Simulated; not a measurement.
# BCl₂ (doublet): correlated methods under varied settings at distance B1–Cl2 = 1.548 Å

What do other methods and options give for BCl₂ (doublet) at this geometry, and how long do they take?

Computed with an electronic-structure code, Gaussian basis. Level: the settings change from run to run.

36 further runs of the same task are left out: 12 for a known fault of the program, 1 for a mislabelled method, 18 that didn't finish, 5 set aside as unsound or not needed.

## Step 1: The geometry

The geometry derives from a PBE0/def2-TZVP stationary point (not a proven minimum). One bond is set to the value named and the two fragments are kept rigid.

3 atoms, charge 0, spin multiplicity 2.

Atoms are counted from 1 here; the program's logs count them from 0.

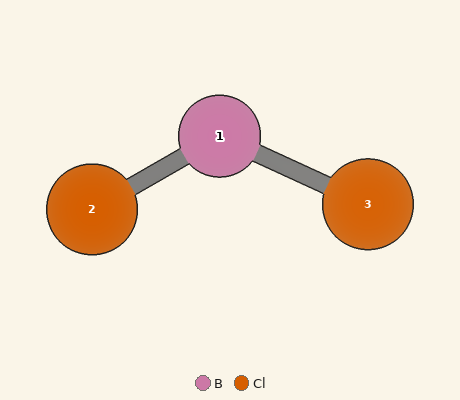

The geometry (boron pink, chlorine orange); atoms are numbered from 1 in the order of the file.

## Step 2: MP2 on ROHF/def2-SVP

File in.yaml:

```yaml
crystal:
  periodic: [false, false, false]
  atoms:
    - {symbol: B, position_ang: [0.000000, -0.649898, -0.066314]}
    - {symbol: Cl, position_ang: [0.000000, 0.059673, -1.442110]}
    - {symbol: Cl, position_ang: [0.000000, 0.138506, 1.462332]}
basis:
  gaussian: {orbitals: def2-SVP}
magnetization: {spin_polarized: false, initial_magnetization: 1}
correlation: {method: mp2, electrons: valence}
```

Command:

```bash
dft run in.yaml --threads 1 --pin off --events-out ev --progress --plain --max-ram 2393MiB
```

What it wrote:

```text
Functional definition: HF
  name "HF"
  cite "Fock, Z. Phys. 61, 126 (1930) doi:10.1007/BF01340294"
  parent pbe
  exchange = exact_x
  correlation = 0
466 factors; integrals over basis functions are off by at most 9.0e-4 eV
mean field evaluation 1: about -25669.3007 eV, gradient 1.2e1 eV
mean field evaluation 2: about -25669.3615 eV, gradient 1.3e1 eV
mean field evaluation 4: about -25670.3519 eV, gradient 1.9e0 eV
mean field evaluation 8: about -25670.3828 eV, gradient 1.2e-1 eV
mean field -25670.38286443 eV, -943.3691702575 hartree, gradient 3.0e-6 eV, S^2 0.750000; 0 other end points of the search recorded, 0 dependent functions left out
mean field evaluation 16: about -25669.2706 eV, gradient 9.9e0 eV
11 core orbitals not correlated: weight in the atoms' cores, before any rotation towards them, 1.000 or more for the frozen orbitals, at most 0.000 for the correlated occupied ones
reference -25670.38286443 eV, -943.3691702575 hartree; 9, 8 occupied and 30, 31 virtual orbitals, 466 factors
second order -8.96674802 eV of doubles, -0.02848504 eV of singles
Total energy: -25679.37809749 eV, -943.6997389750 hartree
```

It took 0.54 s on 1 thread of Arm Neoverse V1, shared host.

## Step 3: CCSD(T) on UHF/cc-pVDZ

File in.yaml:

```yaml
crystal:
  periodic: [false, false, false]
  atoms:
    - {symbol: B, position_ang: [0.000000, -0.649898, -0.066314]}
    - {symbol: Cl, position_ang: [0.000000, 0.059673, -1.442110]}
    - {symbol: Cl, position_ang: [0.000000, 0.138506, 1.462332]}
basis:
  gaussian: {orbitals: cc-pVDZ}
magnetization: {spin_polarized: true, initial_magnetization: 1}
correlation: {method: ccsd_t, electrons: outside_noble_gas}
scf: {lower_state_search: off}
```

Launched as before.

What it wrote, shortened:

```text
Functional definition: HF
  name "HF"
  cite "Fock, Z. Phys. 61, 126 (1930) doi:10.1007/BF01340294"
  parent pbe
[...]
521 factors; integrals over basis functions are off by at most 9.7e-4 eV
[...]
mean field -25679.09528053 eV, -943.6893456434 hartree, gradient 3.2e-6 eV, S^2 0.754826; 0 other end points of the search recorded, 0 dependent functions left out
11 core orbitals not correlated: weight in the atoms' cores, before any rotation towards them, 1.000 or more for the frozen orbitals, at most 0.000 for the correlated occupied ones
reference -25679.09528053 eV, -943.6893456434 hartree; 9, 8 occupied and 30, 31 virtual orbitals, 521 factors
second order -8.95291963 eV of doubles, -0.00000000 eV of singles
cycle   1  -9.45015748 eV  change   -5.0e-1 eV  update   6.6e-2
[...]
cycle   9  -9.68319644 eV  change    4.1e-6 eV  update   1.4e-5
perturbative correction -0.25335603 eV, -0.0093106623 hartree
Total energy: -25689.03183299 eV, -944.0545072113 hartree
Checks for a lower state left out: stability, starts, cluster_reference, orbital_swaps, neighbouring_geometries, increment
```

It took 1.9 s on 1 thread of Arm Neoverse V1, shared host.

From the report: ⟨S²⟩ of the determinant 0.755 (pure doublet: 0.75); correlation -9.9366 eV; T1 0.014; largest double amplitude 0.04.

## Step 4: CCSD(T) on ROHF/6-31G*

Changes to in.yaml since step 3:

```diff
@@ -7,5 +7,4 @@
 basis:
-  gaussian: {orbitals: cc-pVDZ}
-magnetization: {spin_polarized: true, initial_magnetization: 1}
+  gaussian: {orbitals: "6-31G*"}
+magnetization: {spin_polarized: false, initial_magnetization: 1}
 correlation: {method: ccsd_t, electrons: outside_noble_gas}
-scf: {lower_state_search: off}
```

Launched as before.

What it wrote, shortened:

```text
Functional definition: HF
  name "HF"
  cite "Fock, Z. Phys. 61, 126 (1930) doi:10.1007/BF01340294"
  parent pbe
[...]
472 factors; integrals over basis functions are off by at most 1.0e-3 eV
[...]
mean field -25677.81118948 eV, -943.6421561677 hartree, gradient 1.3e-6 eV, S^2 0.750000; 1 other end points of the search recorded, 0 dependent functions left out
determinant -25677.81118948 eV, -943.6421561677 hartree, with singles and doubles -25687.31305384 eV, -943.9913432423 hartree
determinant -25675.15446671 eV, -943.5445234067 hartree, with singles and doubles -25684.91310572 eV, -943.9031467759 hartree
11 core orbitals not correlated: weight in the atoms' cores, before any rotation towards them, 1.000 or more for the frozen orbitals, at most 0.000 for the correlated occupied ones
reference -25677.81118948 eV, -943.6421561677 hartree; 9, 8 occupied and 33, 34 virtual orbitals, 472 factors
second order -8.71531612 eV of doubles, -0.02668275 eV of singles
cycle   1  -9.50200263 eV  change   -1.4e-4 eV  update   3.5e-4
[...]
cycle   6  -9.50207313 eV  change   -7.6e-6 eV  update   2.4e-6
perturbative correction -0.27641978 eV, -0.0101582395 hartree
Total energy: -25687.58968239 eV, -944.0015091541 hartree
```

It took 3.4 s on 1 thread of Arm Neoverse V1, shared host.

From the report: correlation -9.7785 eV; T1 0.016; largest double amplitude 0.04.

## Step 5: NEVPT2(3,2)/STO-3G

Changes to in.yaml since step 4:

```diff
@@ -7,4 +7,4 @@
 basis:
-  gaussian: {orbitals: "6-31G*"}
+  gaussian: {orbitals: STO-3G}
 magnetization: {spin_polarized: false, initial_magnetization: 1}
-correlation: {method: ccsd_t, electrons: outside_noble_gas}
+correlation: {method: sc_nevpt2, electrons: outside_noble_gas, active_space: {window: {electrons: 3, orbitals: 2}}}
```

Same command.

What it wrote:

```text
Functional definition: HF
  name "HF"
  cite "Fock, Z. Phys. 61, 126 (1930) doi:10.1007/BF01340294"
  parent pbe
  exchange = exact_x
  correlation = 0
258 factors; integrals over basis functions are off by at most 3.2e-5 eV
mean field evaluation 1: about -25399.7241 eV, gradient 1.8e1 eV
mean field evaluation 2: about -25399.7647 eV, gradient 1.8e1 eV
mean field evaluation 4: about -25401.6829 eV, gradient 1.3e0 eV
mean field evaluation 8: about -25401.6952 eV, gradient 2.9e-6 eV
mean field -25401.69517340 eV, -933.4950797352 hartree, gradient 1.5e-6 eV, S^2 0.750000; 0 other end points of the search recorded, 0 dependent functions left out
reference -25401.69517340 eV, -933.4950797352 hartree; 20, 19 occupied and 3, 4 virtual orbitals, 258 factors
state -25401.69517340 eV, -933.4950797352 hartree
state -25401.69517340 eV, -933.4950797352 hartree; corrected -25402.80343065 eV, -933.5358074376 hartree
WARN: 1 active orbitals are nearly empty or full. The corrections depend on them more than the energy does, and are more stable in an active space without them
Total energy: -25402.80343065 eV, -933.5358074376 hartree
```

It took 0.24 s on 1 thread of Arm Neoverse V1, shared host.

From the report: 2 determinants; active occupations 2.00, 1.00. The report marks this result as in doubt.

## Step 6: NEVPT2(7,4)/cc-pVDZ

File in.yaml:

```yaml
crystal:
  periodic: [false, false, false]
  atoms:
    - {symbol: B, position_ang: [0.000000, -0.649898, -0.066314]}
    - {symbol: Cl, position_ang: [0.000000, 0.059673, -1.442110]}
    - {symbol: Cl, position_ang: [0.000000, 0.138506, 1.462332]}
basis:
  gaussian: {orbitals: cc-pVDZ, fitting: {mean_field: def2-universal-jkfit}, point_charges: [{charge: 0.50, position_ang: [3.574, 0.524, -0.596]}]}
magnetization: {spin_polarized: false, initial_magnetization: 1}
correlation: {method: sc_nevpt2, electrons: valence, active_space: {window: {electrons: 7, orbitals: 4}}}
```

The command is unchanged.

What it wrote:

```text
Functional definition: HF
  name "HF"
  cite "Fock, Z. Phys. 61, 126 (1930) doi:10.1007/BF01340294"
  parent pbe
  exchange = exact_x
  correlation = 0
331 factors; integrals over basis functions are off by at most 2.2e-2 eV
mean field evaluation 1: about -25677.9584 eV, gradient 1.3e1 eV
mean field evaluation 2: about -25678.8435 eV, gradient 5.4e0 eV
mean field evaluation 4: about -25679.0142 eV, gradient 3.4e-1 eV
mean field -25679.01530500 eV, -943.6864065972 hartree, gradient 1.1e-6 eV, S^2 0.750000; 0 other end points of the search recorded, 0 dependent functions left out
reference -25679.01530500 eV, -943.6864065972 hartree; 20, 19 occupied and 30, 31 virtual orbitals, 331 factors
state -25679.01530500 eV, -943.6864065972 hartree
state -25679.01530500 eV, -943.6864065972 hartree; corrected -25687.75688252 eV, -944.0076536457 hartree
WARN: 3 active orbitals are nearly empty or full. The corrections depend on them more than the energy does, and are more stable in an active space without them
Total energy: -25687.75688252 eV, -944.0076536457 hartree
```

It took 1.1 s on 1 thread of Arm Neoverse V1, shared host.

From the report: 4 determinants; active occupations 2.00, 2.00, 2.00, 1.00. The report marks this result as in doubt.

## Step 7: HF/cc-pVDZ

File in.yaml:

```yaml
crystal:
  periodic: [false, false, false]
  atoms:
    - {symbol: B, position_ang: [0.000000, -0.649898, -0.066314]}
    - {symbol: Cl, position_ang: [0.000000, 0.059673, -1.442110]}
    - {symbol: Cl, position_ang: [0.000000, 0.138506, 1.462332]}
basis:
  gaussian: {orbitals: cc-pVDZ}
magnetization: {spin_polarized: false, initial_magnetization: 1}
hamiltonian: {xc: hf}
output: {forces: true, orbitals: {seedname: orbitals}}
```

Same command.

What it wrote, shortened:

```text
Functional definition: HF
  name "HF"
  cite "Fock, Z. Phys. 61, 126 (1930) doi:10.1007/BF01340294"
  parent pbe
[...]
521 factors; integrals over basis functions are off by at most 9.7e-4 eV
[...]
mean field -25679.05091982 eV, -943.6877154175 hartree, gradient 5.7e-5 eV, S^2 0.750000; 0 other end points of the search recorded, 0 dependent functions left out
[...]
reference -25679.05091982 eV, -943.6877154175 hartree; 20, 19 occupied and 30, 31 virtual orbitals, 521 factors
Total energy: -25679.05091982 eV, -943.6877154175 hartree
Atom 0 at     0.000000    -0.649898    -0.066314 Å, force     0.000000    -4.024041     6.155866 eV/Å
Atom 1 at     0.000000     0.059673    -1.442110 Å, force    -0.000000     3.590538    -7.308282 eV/Å
Atom 2 at     0.000000     0.138506     1.462332 Å, force    -0.000000     0.433503     1.152416 eV/Å
Dipole moment:     0.000000     0.041381    -0.205567 e Å
```

Wall time 0.63 s (1 thread of Arm Neoverse V1, shared host).

## Step 8: CCSD(T) on UHF/cc-pVDZ

File in.yaml:

```yaml
crystal:
  periodic: [false, false, false]
  atoms:
    - {symbol: B, position_ang: [0.000000, -0.649898, -0.066314]}
    - {symbol: Cl, position_ang: [0.000000, 0.059673, -1.442110]}
    - {symbol: Cl, position_ang: [0.000000, 0.138506, 1.462332]}
basis:
  gaussian: {orbitals: cc-pVDZ}
magnetization: {spin_polarized: true, initial_magnetization: 1}
hamiltonian: {pseudopotentials: {relativity: scalar}}
correlation: {method: ccsd_t, electrons: outside_noble_gas}
```

Same command.

What it wrote, shortened:

```text
Functional definition: HF
  name "HF"
  cite "Fock, Z. Phys. 61, 126 (1930) doi:10.1007/BF01340294"
  parent pbe
[...]
519 factors; integrals over basis functions are off by at most 9.7e-4 eV
[...]
mean field -25746.93887975 eV, -946.1825519288 hartree, gradient 3.2e-6 eV, S^2 0.754833; 1 other end points of the search recorded, 0 dependent functions left out
determinant -25746.93887975 eV, -946.1825519288 hartree, with singles and doubles -25756.62555677 eV, -946.5385307434 hartree
determinant -25744.27285871 eV, -946.0845774625 hartree, with singles and doubles -25754.12008170 eV, -946.4464562328 hartree
11 core orbitals not correlated: weight in the atoms' cores, before any rotation towards them, 1.000 or more for the frozen orbitals, at most 0.000 for the correlated occupied ones
reference -25746.93887975 eV, -946.1825519288 hartree; 9, 8 occupied and 30, 31 virtual orbitals, 519 factors
second order -8.95845935 eV of doubles, -0.00000000 eV of singles
cycle   1  -9.68686084 eV  change   -1.8e-4 eV  update   3.8e-4
[...]
cycle   6  -9.68697261 eV  change   -8.7e-6 eV  update   2.5e-6
perturbative correction -0.25394777 eV, -0.0093324084 hartree
Total energy: -25756.87980013 eV, -946.5478740146 hartree
Relativity: scalar
```

It took 3.3 s on 1 thread of Arm Neoverse V1, shared host.

From the report: ⟨S²⟩ of the determinant 0.755 (pure doublet: 0.75); correlation -9.9409 eV; T1 0.014; largest double amplitude 0.04.

## Step 9: NEVPT2(3,10)/def2-SVP

File in.yaml:

```yaml
crystal:
  periodic: [false, false, false]
  atoms:
    - {symbol: B, position_ang: [0.000000, -0.649898, -0.066314]}
    - {symbol: Cl, position_ang: [0.000000, 0.059673, -1.442110]}
    - {symbol: Cl, position_ang: [0.000000, 0.138506, 1.462332]}
basis:
  gaussian: {orbitals: def2-SVP}
magnetization: {spin_polarized: false, initial_magnetization: 1}
correlation: {method: sc_nevpt2, electrons: outside_noble_gas, active_space: {window: {electrons: 3, orbitals: 10}}}
```

Same command.

What it wrote, shortened:

```text
Functional definition: HF
  name "HF"
  cite "Fock, Z. Phys. 61, 126 (1930) doi:10.1007/BF01340294"
  parent pbe
[...]
466 factors; integrals over basis functions are off by at most 9.0e-4 eV
[...]
mean field -25670.38286443 eV, -943.3691702575 hartree, gradient 3.0e-6 eV, S^2 0.750000; 0 other end points of the search recorded, 0 dependent functions left out
reference -25670.38286443 eV, -943.3691702575 hartree; 20, 19 occupied and 30, 31 virtual orbitals, 466 factors
state -25671.10141530 eV, -943.3955765146 hartree
state -25671.10141530 eV, -943.3955765146 hartree; corrected -25679.05620461 eV, -943.6879096298 hartree
state -25671.05029905 eV, -943.3936980273 hartree
state -25671.05029905 eV, -943.3936980273 hartree; corrected -25679.10408538 eV, -943.6896692159 hartree
state -25671.05029905 eV, -943.3936980273 hartree; corrected -25679.10408538 eV, -943.6896692159 hartree
WARN: the results are in doubt because another end's mean lies 0.051 eV lower, and its corrected mean 0.048 eV higher
Total energy: -25679.10408538 eV, -943.6896692159 hartree
In doubt: another end's mean lies 0.051 eV lower, and its corrected mean 0.048 eV higher
```

It took 10 s on 1 thread of Arm Neoverse V1, shared host.

From the report: 264 determinants; active occupations 1.98, 1.00, 0.01, 0.01, 0.00, 0.00, 0.00, 0.00, 0.00, 0.00. The program marks this result as in doubt; its last lines say why.

## Step 10: CISD/cc-pVDZ

File in.yaml:

```yaml
crystal:
  periodic: [false, false, false]
  atoms:
    - {symbol: B, position_ang: [0.000000, -0.649898, -0.066314]}
    - {symbol: Cl, position_ang: [0.000000, 0.059673, -1.442110]}
    - {symbol: Cl, position_ang: [0.000000, 0.138506, 1.462332]}
basis:
  gaussian: {orbitals: cc-pVDZ}
magnetization: {spin_polarized: false, initial_magnetization: 1}
correlation: {active_space: {ras: {orbitals: [8, 1, 30], electrons: 17, max_holes: 2, max_particles: 2}, fixed_orbitals: true}}
output: {forces: true}
```

Same command.

What it wrote, shortened:

```text
Functional definition: HF
  name "HF"
  cite "Fock, Z. Phys. 61, 126 (1930) doi:10.1007/BF01340294"
  parent pbe
[...]
521 factors; integrals over basis functions are off by at most 9.7e-4 eV
[...]
mean field -25679.05091982 eV, -943.6877154175 hartree, gradient 2.8e-6 eV, S^2 0.750000; 0 other end points of the search recorded, 0 dependent functions left out
reference -25679.05091982 eV, -943.6877154175 hartree; 20, 19 occupied and 30, 31 virtual orbitals, 521 factors
state -25687.80944214 eV, -944.0095851761 hartree
[...]
Total energy: -25687.80944214 eV, -944.0095851761 hartree
Atom 0 at     0.000000    -0.649898    -0.066314 Å, force    -0.000000    -3.885067     6.153042 eV/Å
Atom 1 at     0.000000     0.059673    -1.442110 Å, force     0.000000     3.517533    -7.274927 eV/Å
Atom 2 at     0.000000     0.138506     1.462332 Å, force    -0.000000     0.367534     1.121886 eV/Å
Dipole moment:     0.000000     0.097271    -0.199009 e Å
```

Run time: 9.5 s. Hardware: 1 thread of Arm Neoverse V1, shared host.

From the report: 76,457 determinants.

## Step 11: All runs side by side

Where basis and cores are those of an earlier UCCSDT(Q)/cc-pVDZ run (-25689.0725 eV), and the state is the same kind, the miss against it is given. † marks a result that the program doubts.

| level | correlated | functions | energy (eV) | from UCCSDT(Q) (meV) | time |
| --- | --- | --- | --- | --- | --- |
| MP2 on ROHF/def2-SVP | valence | 50 | -25679.3781 |  | 0.54 s |
| CCSD(T) on UHF/cc-pVDZ | outside noble gas | 50 | -25689.0318 | 40.7 | 1.9 s |
| CCSD(T) on ROHF/6-31G* | outside noble gas | 53 | -25687.5897 |  | 3.4 s |
| NEVPT2(3,2)/STO-3G † | outside noble gas | 23 | -25402.8034 |  | 0.24 s |
| NEVPT2(7,4)/cc-pVDZ (beside a point charge) † | valence | 50 | -25687.7569 |  | 1.1 s |
| HF/cc-pVDZ |  | 50 | -25679.0509 | 10021.6 | 0.63 s |
| CCSD(T) on UHF/cc-pVDZ (relativity set) | outside noble gas | 50 | -25756.8798 |  | 3.3 s |
| NEVPT2(3,10)/def2-SVP † | outside noble gas | 50 | -25679.1041 |  | 10 s |
| CISD/cc-pVDZ | valence | 50 | -25687.8094 |  | 9.5 s |

## Step 12: Summary of results

| quantity | value |
| --- | --- |
| runs | 9 |
| quickest | NEVPT2(3,2)/STO-3G †, 0.24 s |
| slowest | NEVPT2(3,10)/def2-SVP †, 10 s |

In words: Total energies in different bases, with other cores or another treatment of relativity can't be set against each other. NEVPT2(3,10)/def2-SVP † took 42 times as long as NEVPT2(3,2)/STO-3G †; the jobs differ in more than the method. Hartree-Fock, CASSCF and CASCI lack dynamic correlation by design.
